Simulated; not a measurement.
# Na_i (void) in GaN (P6_3mc), charge 0, part 2 of 2

Aim: the structure, spin and electronic states of Na_i (void) in GaN (P6_3mc) with charge 0. The model is a cell of 72 host atoms with 1 Na put in.

Plane-wave PAW DFT, r2SCAN; relaxation and single points of a defect supercell.

So far: The starting structure; Relaxation, r2SCAN.

### Step 3. Single point

Level of this step: plane-wave PAW DFT, r2SCAN; single point of a neutral defect supercell on the structure relaxed with r2SCAN; PAW set soft_1.

Defect states can disperse in a cell of this size, so the energy is taken again at a 2×2×2 shifted mesh, on the relaxed structure. This run also reports how far each state near the gap is spread, and the spin density at the nuclei.

The sampling is now a 2×2×2 shifted mesh.

q0_M1.point/input.yaml reads:

```yaml
crystal:
  checkpoint: "../q0_M1.relax.run"
  host: checkpoint
basis:
  ecutwfc: 500
  xc_grid: 2
hamiltonian:
  xc: r2scan
  pseudopotentials: { kind: paw, paw: { folder: soft_1 } }
kpoints:
  mp_grid: { grid: [2, 2, 2], shift: [0.5, 0.5, 0.5] }
magnetization:
  spin_polarized: true
  initial_magnetization: 1
  spin_locking: { lock_magnetization: hard }
scf:
  occupations: { method: fermi_dirac, width: 0.01 }
  max_iter: 80
output:
  forces: true
  eigenvalues: true
  charged_corrections:
    epsilon: [5.83, 5.83, 6.02]
    static_epsilon: [10.1, 10.1, 11.19]
    defect_position: [0.666667, 0.666667, 0.09375]
  eigenstates: { localisation: true }
  populations: true
  efg: {}
  band_densities: [{ bands: [v1, v1] }, { bands: [c1, c1] }]
  write_density: true
  write_potential: true
  volumetric_format: npy
checkpoint:
  read: "../q0_M1.relax.run"
  write: "../q0_M1.point.run"
  compress: false
  write_wavefunctions: false
  write_every: 100000
```

The run is started by

```bash
$ dft run input.yaml --threads 4 --pin off --max-ram 15073MiB --backend cpu --events-out ev --progress --plain --runs-dir out
```

Numbers of over 12 decimals in the logs are rounded to 6 here.

Output:

```text
[...]
crystal.checkpoint: the structure is that of <dir>, a `relax` run, at its step 6: its result, under r2scan at a charge of 0 e; 73 atoms read, 0 with a starting moment; crystal.structure_sha256 for this input is
[...]
Crystal: 73 atoms, lattice volume = 818.845 Å³
Basis set: ecut = 500 eV, 20899 PW (Γ), exchange–correlation on 144×144×160 points (8 copies of the dense FFT grid, shifted against one another)
Bands: 402, of which v1, the nominal top of the filled ones, is band 329 counted from 1 (328 counted from 0)
Symmetry: 1 space group operations
[...]
k-points: 4 of 8 (time reversal used)
[...]
Stability of the state it starts from, as read at its close in the collinear treatment: not read, because the mixer in use, unlike msr1, does not test its closes by its own steps (another_mixer); its run was given moments
Starting moments: Σ|m| = 1 μB on 73 of 73 sites; this step starts from the density that it was given
[...]
SCF iter   9: F=-151833.496244 eV  HF=-151833.496244 eV  |F-HF|=4.08e-8  |Δ(HF+E_count)|=   8.53e-9  Δρ=2.14e-6 (↑2.14e-6 ↓2.09e-6)  dr2=6.67e-8  dr2_τ=6.11e-10  dr2_m=3.16e-10  M=1.000 μB ∫|m|=1.090 μB  ethr=1.52e-11  ⟨swp⟩=7.0  Hψ=16794  notcnv=0
SCF 1 converged in 9 iterations: F = -151833.496244 eV  dr2 = 6.67e-8
[...]
this state was not tested for a lower state beside it, because the mixer in use, unlike msr1, does not test its closes by its own steps (another_mixer; see scf.mixing.algorithm and scf.lower_state_search)
SCF converged after 9 iterations
Magnetization: 1.0000 μB (329.0000 up, 328.0000 down)
Absolute magnetization: 1.0428 μB (∫|ρ↑−ρ↓|, with the PAW one-centre terms)
[...]
Per-site moments (μB) at R_I (Å): [(0.0016754, 0.799627), (0.00140856, 0.800250), (0.013504, 0.800250), [... 70 left out ...]
Free energy (F): -151833.496244 eV
[...]
Internal energy: -151833.496244 eV  (E = F + TS)
E sigma→0 (E₀):  -151833.496244 eV
Fermi energy:    13.128511 (↑ 13.768258, ↓ 11.193727) eV
[...]
--- Forces (eV/Å), atoms counted from 1 ---
  atom   1  Ga    -0.00936034     0.01325998     0.01207041
  atom   2  Ga     0.01489626    -0.00887626     0.00901165
  [... 33 atoms left out ...]
  atom  36  N      0.03344721     0.01308359    -0.02477226
  [... 1 atom left out ...]
  atom  38  Ga     0.03998391     0.01489298     0.00343603
  atom  39  N     -0.01446671    -0.00347659     0.00137209
  [... 7 atoms left out ...]
  atom  47  N      0.00572282    -0.00423672     0.01134429
  [... 12 atoms left out ...]
  atom  60  N      0.00704494    -0.00606923    -0.01603034
  [... 1 atom left out ...]
  atom  62  Ga     0.00088894    -0.00973246     0.00479680
  [... 5 atoms left out ...]
  atom  68  N      0.00110705    -0.02878398    -0.02091710
  [... 1 atom left out ...]
  atom  70  Ga    -0.00025724    -0.02022273     0.00312944
  atom  71  N     -0.01219539     0.00801247     0.00584520
  [... 1 atom left out ...]
  atom  73  Na    -0.01213637     0.00655141     0.01049851
  max |Σ_I F_I| component: 6.17e-3 eV/Å
--- PAW observables at the nuclei: V_zz in 10²¹ V/m², potentials from the cell's mean, atoms counted from 1 ---
  [... 70 lines on atoms farther from the defect left out ...]
  atom  36  N  V_zz =    -1.489989   η = 0.5360   by run symmetry: allowed
            electrostatic potential = -518.101765 V   contact ρ = 1413.085352 e/Å³   contact ρ_s (e/Å³): all electrons +0.622449, valence +0.609870
  [... 2 lines on atoms farther from the defect left out ...]
  atom  38  Ga V_zz =    -8.901883   η = 0.2978   by run symmetry: allowed
[...]
atom  39  N  V_zz =    +1.457129   η = 0.5037   by run symmetry: allowed
[...]
atom  47  N  V_zz =    +1.399709   η = 0.5176   by run symmetry: allowed
[...]
atom  60  N  V_zz =    -1.447326   η = 0.6097   by run symmetry: allowed
[...]
atom  62  Ga V_zz =    -8.726311   η = 0.3308   by run symmetry: allowed
[...]
atom  68  N  V_zz =    -1.487261   η = 0.5329   by run symmetry: allowed
[...]
atom  70  Ga V_zz =    -8.851014   η = 0.3045   by run symmetry: allowed
[...]
atom  71  N  V_zz =    +1.455396   η = 0.5081   by run symmetry: allowed
[...]
atom  73  Na V_zz =    +0.607930   η = 0.0207   by run symmetry: allowed
[...]
--- Band table (eV; the first three rows and the last of 8) ---
[...]
[... further k-points left out ...]
--- Löwdin populations: 73 sites ---
  site symbol       q [e]    m [muB]
     0     Ga     12.1544     0.0091
     1     Ga     12.1547     0.0079
  [... 33 atoms left out ...]
    35      N      5.8578     0.0182
  [... 1 atom left out ...]
    37     Ga     12.2335     0.0144
    38      N      5.8410     0.0184
  [... 7 atoms left out ...]
    46      N      5.8409     0.0186
  [... 12 atoms left out ...]
    59      N      5.8579     0.0181
  [... 1 atom left out ...]
    61     Ga     12.2341     0.0152
  [... 5 atoms left out ...]
    67      N      5.8577     0.0182
  [... 1 atom left out ...]
    69     Ga     12.2335     0.0144
    70      N      5.8409     0.0184
  [... 1 atom left out ...]
    72     Na      8.1193     0.0157
  spilling = 0.001749 (of n_electrons = 657.000000)
--- Band densities, each state counted as filled ---
  window                                       electrons  max residual (eV)  cut levels
  bands: [v1, v1]                    1.000000 + 1.000000             1.3e-4           0
  bands: [c1, c1]                    1.000000 + 1.000000             1.3e-4           0
```

Elapsed: 6.1 min, on 4 threads of Arm Neoverse V2, shared host; peak memory 8.1 GiB; 24 min of CPU time.

In the SCF lines HF is the Harris–Foulkes energy and dr2 the Hartree energy of the density residual, in eV; the loop may stop once dr2 is under the threshold and the program's other checks hold. Hψ counts applications of the Hamiltonian.

Under r2SCAN at a 2×2×2 shifted mesh the largest force component on this structure is 0.04 eV/Å.

From eigenstates.tsv, first k-point; energies on the run's zero. The participation number counts the atoms that a state is spread over, of 73; bands count from 0.

```csv
spin,band,energy (eV),occupation,participation,largest share on,share
down,322,9.001,1.00,41.0,N51,0.05
down,323,9.027,1.00,41.6,N3,0.04
down,324,9.068,1.00,45.8,N51,0.04
down,325,9.082,1.00,45.5,N16,0.03
down,326,9.304,1.00,48.0,N3,0.03
down,327,9.349,1.00,46.5,N19,0.03
down,328,13.466,0.00,68.6,N63,0.02
down,329,14.208,0.00,57.6,Ga38,0.03
down,330,14.284,0.00,61.1,N52,0.03
down,331,14.482,0.00,62.9,Ga38,0.03
down,332,14.555,0.00,67.5,Ga62,0.02
up,323,8.998,1.00,41.7,N3,0.04
up,324,9.041,1.00,45.6,N51,0.04
up,325,9.056,1.00,45.2,N16,0.03
up,326,9.276,1.00,48.0,N3,0.03
up,327,9.322,1.00,46.4,N3,0.03
up,328,13.408,1.00,68.3,N63,0.02
up,329,14.149,0.00,57.3,Ga38,0.03
up,330,14.231,0.00,61.0,N52,0.03
up,331,14.438,0.00,62.1,Ga38,0.03
up,332,14.511,0.00,67.1,Ga62,0.02
up,333,14.594,0.00,65.8,N55,0.02
```

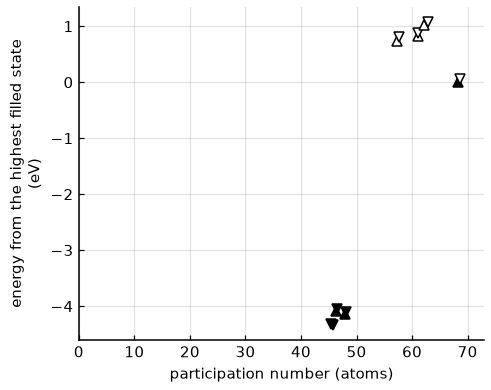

States next to the filling edge at the first k-point: energy against spread. Filled marks are occupied, open marks empty; triangles up and down are the spins.

Valence electrons by atom (Löwdin), nearest atoms first, with the excess over far atoms of the same element, which can also hold differences between inequivalent host sites (the log counts sites from 0):

```csv
atom,distance from the centre (Å),electrons,excess
Na73,0.04,8.119,-
N36,2.10,5.858,0.036
N60,2.11,5.858,0.036
N68,2.12,5.858,0.036
Ga38,2.28,12.234,0.081
Ga62,2.28,12.234,0.082
Ga70,2.29,12.234,0.081
N39,2.42,5.841,0.019
```

The atoms' spheres hold 0.60 of the 1 μB, none over 0.02 μB.

Isotropic hyperfine couplings from the contact spin densities (Fermi contact term with core polarisation, no dipolar part), the largest:

```csv
atom,isotope,distance from the centre (Å),contact spin density (e/Å³),A (MHz)
Ga62,69Ga,2.28,1.24,197.3
Ga70,69Ga,2.29,1.23,196.8
Ga38,69Ga,2.28,1.23,196.6
Ga33,69Ga,2.53,0.971,154.8
Ga41,69Ga,2.54,0.968,154.3
Ga65,69Ga,2.54,0.967,154.1
Ga14,69Ga,4.95,0.708,112.9
Ga54,69Ga,4.95,0.706,112.6
Ga6,69Ga,4.95,0.670,106.8
Ga58,69Ga,4.60,0.657,104.7
```

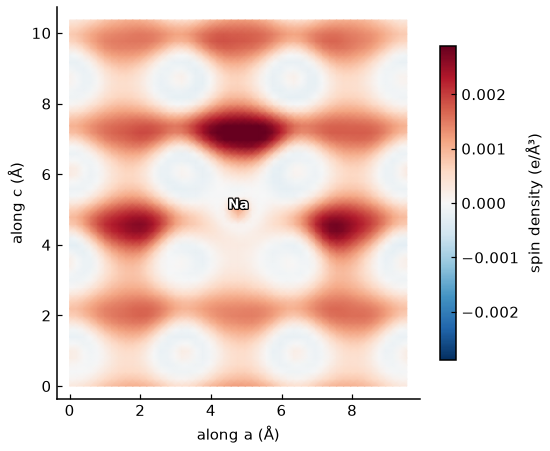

Spin density in the ac plane at fractional y = 0.667, through the centre, with atoms of Na within 0.45 Å of it.

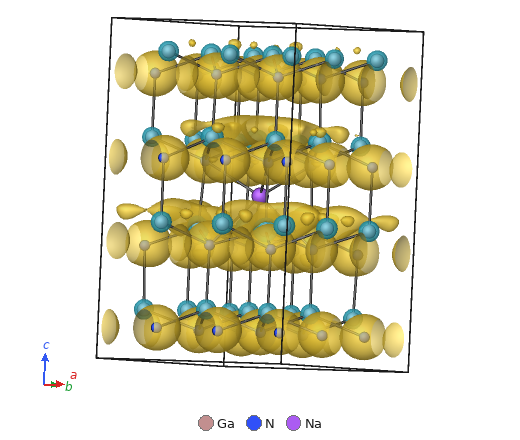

Surfaces of spin density = ±0.0025 e/Å³, which hold about 50 % of the integral of its size. The two colours are the two signs. Bonds to atoms that aren't drawn are left out.

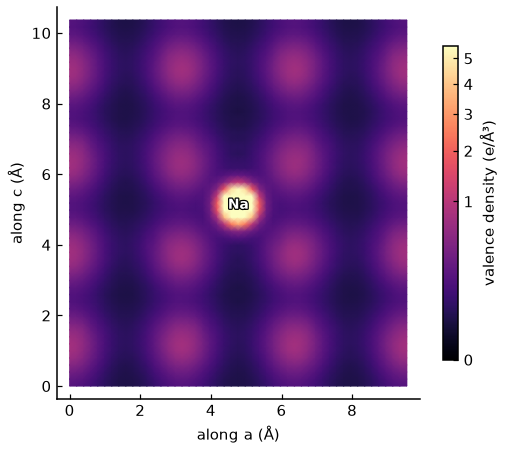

Valence density in the ac plane at fractional y = 0.667, through the centre, with atoms of Na within 0.45 Å of it. It is the smooth field of the valence electrons, not physical close to the nuclei. The colour scale is stretched toward low values.

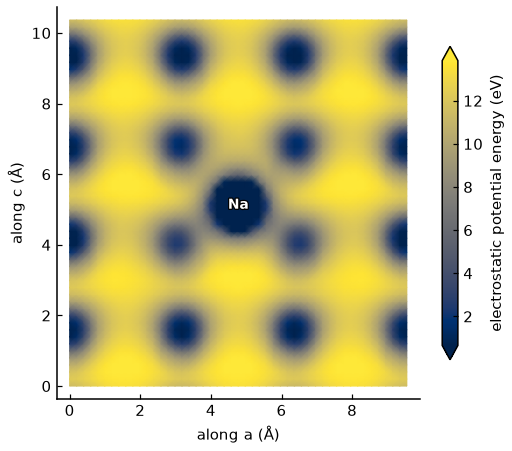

Electrostatic potential energy in the ac plane at fractional y = 0.667, through the centre, with atoms of Na within 0.45 Å of it. With pseudopotentials it is smooth inside the atoms' cores, unlike the true potential.

From the caveats of place-levels on the r2SCAN run of this state at a 2×2×2 shifted mesh, each cut to its opening words:

- charge 0 (1 μB): a band-filling correction moves a carrier to the host's band edge, which changes its energy by -0.919 eV
- charge 0 (1 μB): its alignment with the host at atomic sites is doubtful: the mean over the far sites moves by -0.0555 eV from their farther parts to their nearer, more than [...]
- charge 0 (1 μB): its displacements don't fall off away from the defect: farther atoms stand 0.016 Å off the host's places
- charge 0 (1 μB): its moments are held at its close (magnetization.spin_locking), by a field of 0.279 eV a Bohr magneton, and its energy and levels are of the state that this [...]
- charge 0 (1 μB): flagged: stability check not made

### Step 4. What came out

| Property | Result |
| --- | --- |
| charge | 0 |
| total moment | 1.00 μB, locked in the input |
| energy gained in the first finished relaxation of this state as set up | 3.50 eV, from the start as set up |
| largest displacement from the places given at the start | 0.20 Å |
| neighbours of Na73 | N 2.12, N 2.12, N 2.13, Ga 2.27, Ga 2.27, Ga 2.27 Å |
| states at the filling edge | highest filled above lowest empty |

What this shows: At charge 0 the cell relaxes by 3.50 eV from its start (a figure that depends in part on that start) in its first finished relaxation; after the last one (r2SCAN) atoms stand up to 0.20 Å from the places given at the start. place-levels (r2SCAN) holds charge 0 at 1 μB, and puts (+1/0) at 2.37 eV (with band filling) above the valence top, with a gap of 2.35 eV. The energy fell by 3.503 eV from the randomly displaced start; against the sites as typed, Ga38 ends farthest off, by 0.20 Å, once the mean shift is taken out. Under r2SCAN at a 2×2×2 shifted mesh, the highest filled level lies above the lowest empty one, over k-points or spin channels, under a smearing of 0.01 eV. Under r2SCAN at a 2×2×2 shifted mesh, the place-levels run that reads this state adds a band-filling term of -0.92 eV, which it does where it finds carriers beyond a band edge of the host. Under r2SCAN the spin or a carrier reads as spread out; as far as it is, those hyperfine couplings shrink as the cell grows and aren't those of a centre alone. What this leaves open: r2SCAN makes the gap too small and tends to spread out bound carriers.

[Logs are printed without paths, hosts, clocks, repeated set-up lines and the standing remarks that a program may print on its own settings, such as how far it seeks lower states.]

[Hosts, paths, dates, database ids (printed as entryN), source tags and the programs' standing remarks are cut or masked in the printed files.]

[A defect's name tells the site on which it was built; relaxed atoms can leave that site.]

[For some hosts the program warned that the k-mesh of the response run may be too coarse for force constants and the static dielectric constant; such warnings are not shown here.]
